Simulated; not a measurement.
# Mo_Si in SiC (P6_3mc), charge −1, part 2 of 2

How does the lattice of SiC (P6_3mc) respond to Mo_Si at charge −1, and which states lie at the filling edge? The model is a cell of 108 host atoms with 1 Si taken out and 1 Mo put in.

Plane-wave PAW DFT, r2SCAN; relaxation and single points of a defect supercell at fixed charge in a uniform background.

So far: Set-up; Geometry, r2SCAN.

**3. Single point**

Level of this step: plane-wave PAW DFT, r2SCAN; single point of a charged defect supercell on the structure relaxed with r2SCAN; PAW set soft_1.

The relaxed structure is kept and the sampling changed to a 2×2×2 shifted mesh. This run also reports how far each state near the gap is spread, and the spin density at the nuclei.

The sampling is now a 2×2×2 shifted mesh.

qm1_M1.point/input.yaml reads:

```yaml
crystal:
  checkpoint: "../qm1_M1.relax.run"
  host: checkpoint
total_charge: -1
basis:
  ecutwfc: 500
  xc_grid: 2
hamiltonian:
  xc: r2scan
  pseudopotentials: { kind: paw, paw: { folder: soft_1 } }
kpoints:
  mp_grid: { grid: [2, 2, 2], shift: [0.5, 0.5, 0.5] }
magnetization:
  spin_polarized: true
  initial_magnetization: 1
  spin_locking: { lock_magnetization: hard }
scf:
  occupations: { method: fermi_dirac, width: 0.01 }
  max_iter: 60
output:
  forces: true
  eigenvalues: true
  charged_corrections:
    epsilon: [7.09, 7.09, 7.35]
    static_epsilon: [10.43, 10.43, 10.95]
    defect_position: [0.666667, 0.666667, 0.499722]
  eigenstates: { localisation: true }
  populations: true
  efg: {}
checkpoint:
  read: "../qm1_M1.relax.run"
  write: "../qm1_M1.point.run"
  compress: false
  write_wavefunctions: false
  write_every: 100000
```

Command:

```
> dft run input.yaml --threads 4 --pin off --max-ram 15073MiB --backend cpu --events-out ev --progress --plain --runs-dir out
```

Numbers of over 12 decimals in the logs are rounded to 6 here.

Log:

```text
[...]
crystal.checkpoint: the structure is that of <dir>, a `relax` run, at its step 6: its result, under r2scan at a charge of -1 e; 108 atoms read, 0 with a starting moment; crystal.structure_sha256 for this input is
Mo: output.efg is read without spin–orbit coupling, which moves field gradients at and beside such atoms by some per cent and up to a factor of two; PAW files take it under magnetization.noncollinear and magnetization.spin_orbit
[...]
Crystal: 108 atoms, lattice volume = 1116.095 Å³
Basis set: ecut = 500 eV, 28399 PW (Γ), exchange–correlation on 144×144×240 points (8 copies of the dense FFT grid, shifted against one another)
Bands: 330, of which v1, the nominal top of the filled ones, is band 222 counted from 1 (221 counted from 0)
Symmetry: 1 space group operations
[...]
k-points: 4 of 8 (time reversal used)
[...]
Stability of the state it starts from, as read at its close in the collinear treatment: not read, because the mixer in use, unlike msr1, does not test its closes by its own steps (another_mixer); its run was given moments
Starting moments: Σ|m| = 1 μB on 108 of 108 sites; this step starts from the density that it was given
[...]
SCF iter  10: F=-52444.450627 eV  HF=-52444.450627 eV  |F-HF|=1.05e-8  |Δ(HF+E_count)|=   2.81e-8  Δρ=1.33e-6 (↑1.33e-6 ↓1.31e-6)  dr2=6.79e-8  dr2_τ=3.54e-10  dr2_m=1.08e-9  M=1.000 μB ∫|m|=2.520 μB  ethr=2.26e-11  ⟨swp⟩=9.4  Hψ=8819  notcnv=0
SCF 1 converged in 10 iterations: F = -52444.450627 eV  dr2 = 6.79e-8
[...]
this state was not tested for a lower state beside it, because the mixer in use, unlike msr1, does not test its closes by its own steps (another_mixer; see scf.mixing.algorithm and scf.lower_state_search)
SCF converged after 10 iterations
Magnetization: 1.0000 μB (222.0000 up, 221.0000 down)
Absolute magnetization: 2.5327 μB (∫|ρ↑−ρ↓|, with the PAW one-centre terms)
[...]
Per-site moments (μB) at R_I (Å): [(-0.00112003, 0.776578), (-0.000949188, 0.775472), (-0.00245993, 0.775986), [... 105 left out ...]
Free energy (F): -52444.450627 eV
[...]
Internal energy: -52444.448817 eV  (E = F + TS)
E sigma→0 (E₀):  -52444.449722 eV
Entropy (-TS):   -0.001810 eV (-0.017 meV/atom)
Fermi energy:    12.063535 (↑ 11.505125, ↓ 12.097570) eV
[...]
--- Forces (eV/Å), atoms counted from 1 ---
  atom   1  Si     0.08216219    -0.04258574     0.01985597
  atom   2  Si    -0.06293481     0.04445953     0.05147678
  [... 26 atoms left out ...]
  atom  29  Si     0.16771700    -0.04446227     0.17229479
  [... 21 atoms left out ...]
  atom  51  Si     0.17957061    -0.10030850     0.07268510
  [... 1 atom left out ...]
  atom  53  Si    -0.10806312     0.11829073    -0.12842156
  [... 5 atoms left out ...]
  atom  59  C      0.02428926     0.09700208     0.07104663
  [... 11 atoms left out ...]
  atom  71  C     -0.09021810    -0.00966003    -0.17365609
  [... 17 atoms left out ...]
  atom  89  Si     0.14738718    -0.12021928     0.16527264
  [... 9 atoms left out ...]
  atom  99  Si     0.17188860    -0.14898974     0.09586119
  [... 1 atom left out ...]
  atom 101  Mo     0.04870531     0.01696296     0.00665601
  [... 2 atoms left out ...]
  atom 104  C      0.07186158    -0.03002331    -0.07340892
  [... 2 atoms left out ...]
  atom 107  C     -0.01294652    -0.07603478     0.01835221
  [... 1 atom left out ...]
  max |Σ_I F_I| component: 7.64e-2 eV/Å
--- PAW observables at the nuclei: V_zz in 10²¹ V/m², potentials from the cell's mean, atoms counted from 1 ---
  [... 56 lines on atoms farther from the defect left out ...]
  atom  29  Si V_zz =    -0.649258   η = 0.4499   by run symmetry: allowed
            electrostatic potential = -1361.799164 V   contact ρ = 12850.721510 e/Å³   contact ρ_s (e/Å³): all electrons +0.318551, valence +0.312626
  [... 42 lines on atoms farther from the defect left out ...]
  atom  51  Si V_zz =    -0.651735   η = 0.4753   by run symmetry: allowed
[...]
atom  53  Si V_zz =    -0.712423   η = 0.9568   by run symmetry: allowed
[...]
atom  59  C  V_zz =    -0.628765   η = 0.0386   by run symmetry: allowed
[...]
atom  71  C  V_zz =    -0.775249   η = 0.0492   by run symmetry: allowed
[...]
atom  89  Si V_zz =    -0.676237   η = 0.4839   by run symmetry: allowed
[...]
atom  99  Si V_zz =    -0.656784   η = 0.3885   by run symmetry: allowed
[...]
atom 101  Mo V_zz =    -4.872594   η = 0.3836   by run symmetry: allowed
[...]
atom 104  C  V_zz =    -0.719683   η = 0.0834   by run symmetry: allowed
[...]
atom 107  C  V_zz =    -0.611101   η = 0.0213   by run symmetry: allowed
[...]
F Makov-Payne    = n/a  (the rows are of the electrons' constant alone; dft place-levels tells what screens the charge)
[...]
--- Band table (eV; the first three rows and the last of 8) ---
[...]
[... further k-points left out ...]
--- Löwdin populations: 108 sites ---
  site symbol       q [e]    m [muB]
     0     Si      2.9396    -0.0055
     1     Si      2.9431    -0.0036
  [... 26 atoms left out ...]
    28     Si      2.9687     0.0041
  [... 21 atoms left out ...]
    50     Si      2.9721    -0.0087
  [... 1 atom left out ...]
    52     Si      2.9674     0.0050
  [... 5 atoms left out ...]
    58      C      4.9122    -0.0247
  [... 11 atoms left out ...]
    70      C      4.9109    -0.0296
  [... 17 atoms left out ...]
    88     Si      2.9678     0.0037
  [... 9 atoms left out ...]
    98     Si      2.9713    -0.0087
  [... 1 atom left out ...]
   100     Mo     13.1921     1.5352
  [... 2 atoms left out ...]
   103      C      4.9499    -0.0191
  [... 2 atoms left out ...]
   106      C      4.9118    -0.0244
  [... 1 atom left out ...]
  spilling = 0.010226 (of n_electrons = 443.000000)
```

It took 8.6 min on 4 threads of Arm Neoverse V1, shared host; peak memory 9.3 GiB.

Under r2SCAN at a 2×2×2 shifted mesh the largest force component on this structure is 0.23 eV/Å, so it isn't at rest in these settings.

States next to the filling edge at the first k-point, on the run's own zero (eigenstates.tsv). The participation number counts the atoms that a state is spread over, of 108; bands count from 0.

```
spin  band  energy (eV)  occupation  participation  largest share on  share
down   215        8.919        1.00           64.4              C104   0.04
down   216        9.034        1.00           72.8             Mo101   0.03
down   217        9.055        1.00           74.6               C47   0.02
down   218        9.132        1.00           73.5               C81   0.03
down   219        9.246        1.00           81.2               C33   0.02
down   220       12.066        0.96           38.1             Mo101   0.12
down   221       12.233        0.00           47.8             Mo101   0.11
down   222       12.414        0.00           13.7             Mo101   0.25
down   223       12.467        0.00           29.4             Mo101   0.16
down   224       12.706        0.00           26.1             Mo101   0.17
down   225       12.767        0.00           10.0             Mo101   0.30
  up   216        9.022        1.00           75.6             Mo101   0.03
  up   217        9.042        1.00           76.1               C47   0.02
  up   218        9.126        1.00           74.3               C81   0.03
  up   219        9.241        1.00           80.7               C33   0.02
  up   220       10.777        1.00            3.0             Mo101   0.57
  up   221       10.946        1.00            3.1             Mo101   0.56
  up   222       12.091        0.00           31.3             Mo101   0.14
  up   223       12.233        0.00           38.8             Mo101   0.13
  up   224       12.543        0.00           43.0             Mo101   0.12
  up   225       12.585        0.00           71.9             Mo101   0.05
  up   226       12.725        0.00           37.4             Mo101   0.13
```

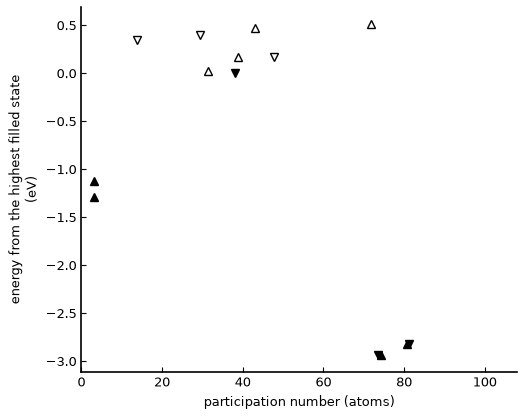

States next to the filling edge at the first k-point: energy against spread. Filled marks are occupied, open marks empty; triangles up and down are the spins.

Valence electrons by atom (Löwdin), nearest atoms first, with the excess over far atoms of the same element, which can also hold differences between inequivalent host sites (the log counts sites from 0):

| atom | distance from the centre (Å) | electrons | excess |
| --- | --- | --- | --- |
| Mo101 | 0.04 | 13.192 | - |
| C107 | 2.02 | 4.912 | -0.071 |
| C59 | 2.02 | 4.912 | -0.071 |
| C104 | 2.05 | 4.950 | -0.033 |
| C71 | 2.06 | 4.911 | -0.072 |
| Si89 | 3.07 | 2.968 | 0.019 |
| Si29 | 3.07 | 2.969 | 0.020 |
| Si53 | 3.10 | 2.967 | 0.019 |

The largest moments in the atoms' spheres: Mo101 0.84, C71 -0.01, C59 -0.01, C107 -0.01, Si65 0.01, Si77 0.01 μB.

From the caveats of place-levels on the r2SCAN run of this state at a 2×2×2 shifted mesh, each cut to its opening words:

- charge −1 (1 μB): it parts from the run at its places by a charge that spreads by about 2 Å along one vector (1.4 Å or more is wide), by its potential at epsilon [7.09, 7.09, [...]
- charge −1 (1 μB): a band-filling correction moves a carrier to the host's band edge, which changes its energy by -0.188 eV
- charge −1 (1 μB): the host's ions (past the first shell or, of a walk that freed a part, those that it held) aren't shown at rest: they stand up to 0.031 Å off their sites, 0.99 [...]
- charge −1 (1 μB): its moments are held at its close (magnetization.spin_locking), by a field of 0.020 eV a Bohr magneton, and its energy and levels are of the state that this [...]
- charge −1 (1 μB): flagged: stability check not made

**4. Summary of results**

| Item | Value |
| --- | --- |
| charge | −1 |
| total moment | 1.00 μB, locked in the input |
| energy gained in the first finished relaxation of this state as set up | 4.30 eV, from the randomly displaced start |
| largest displacement from the ideal sites | 0.16 Å |
| neighbours of Mo101 | C 2.02, C 2.04, C 2.04, C 2.05, Si 3.08, Si 3.08, Si 3.09, Si 3.09, Si 3.09, Si 3.10, Si 3.10, Si 3.11, Si 3.11, Si 3.11 Å |
| move of Mo101 off its site | 0.03 Å |
| states at the filling edge | filled in part |
| largest moment in an atom's sphere | 0.84 μB on Mo101 |

**Reading.** At charge −1 the cell relaxes by 4.30 eV from its start (a figure that depends in part on that start) in its first finished relaxation; after the last one (r2SCAN) atoms stand up to 0.16 Å from the ideal sites. place-levels (r2SCAN) holds charge −1 at 1 μB, and puts (0/−1) at 2.42 eV (with band filling) above the valence top, with a gap of 2.37 eV. The energy fell by 4.298 eV from the randomly displaced start; against the sites as typed, C104 ends farthest off, by 0.16 Å, once the mean shift is taken out. Against a neutral run at the same places, place-levels reads the difference in charge as wide (2.01 Å where it is widest against the cell, wide from 1.39 Å); the carrier so read can be that of either run. Under r2SCAN at a 2×2×2 shifted mesh, some levels at the filling edge are filled in part, under a smearing of 0.01 eV. Under r2SCAN at a 2×2×2 shifted mesh, the place-levels run that reads this state adds a band-filling term of -0.19 eV, which it does where it finds carriers beyond a band edge of the host. Limits: r2SCAN makes the gap too small and tends to spread out bound carriers; force components of up to 0.23 eV/Å remain in a run at the final settings.

[Logs are printed without paths, hosts, clocks, repeated set-up lines and the standing remarks that a program may print on its own settings, such as how far it seeks lower states.]

[Hosts, paths, dates, database ids (printed as entryN), source tags and the programs' standing remarks are cut or masked in the printed files.]

[A defect's name tells the site on which it was built; relaxed atoms can leave that site.]

[For some hosts the program warned that the k-mesh of the response run may be too coarse for force constants and the static dielectric constant; such warnings are not shown here.]
